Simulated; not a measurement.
# GaN: infrared lines

GaN in the hexagonal space group P6₃mc, a = 3.218 Å and c = 5.243 Å. Zone-centre modes computed with PBE by density-functional perturbation theory on 3 × 3 × 2 wavevectors (a plane-wave cutoff of 420 eV and 9 × 9 × 6 k-points), at the computed lattice constants. Each line is drawn with a width of 6 cm⁻¹, chosen for the plot; the lines are those of transverse modes, and the longitudinal ones of polar modes lie higher.

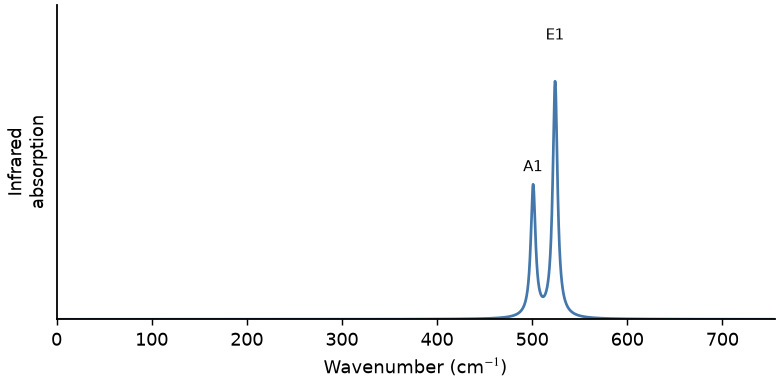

Of the 12 modes at the zone centre three are acoustic. The other 9 lie at six frequencies. In the infrared spectrum the E1 mode at 524.2 cm⁻¹ is the strongest.

| frequency (cm⁻¹) | modes | infrared (strongest = 100) |
| --- | --- | --- |
| 136.2 | 2 | 0 |
| 319.1 | 1 | 0 |
| 501.1 | 1 | 56 |
| 524.2 | 2 | 100 |
| 531.7 | 2 | 0 |
| 656.2 | 1 | 0 |

Measured cost: 5.2 min on 4 threads of Arm Neoverse V1, shared host (DFPT phonons, PBE, GaN, 4 atoms, k-mesh 9×9×6, cutoff 420 eV, q-mesh 3×3×2).
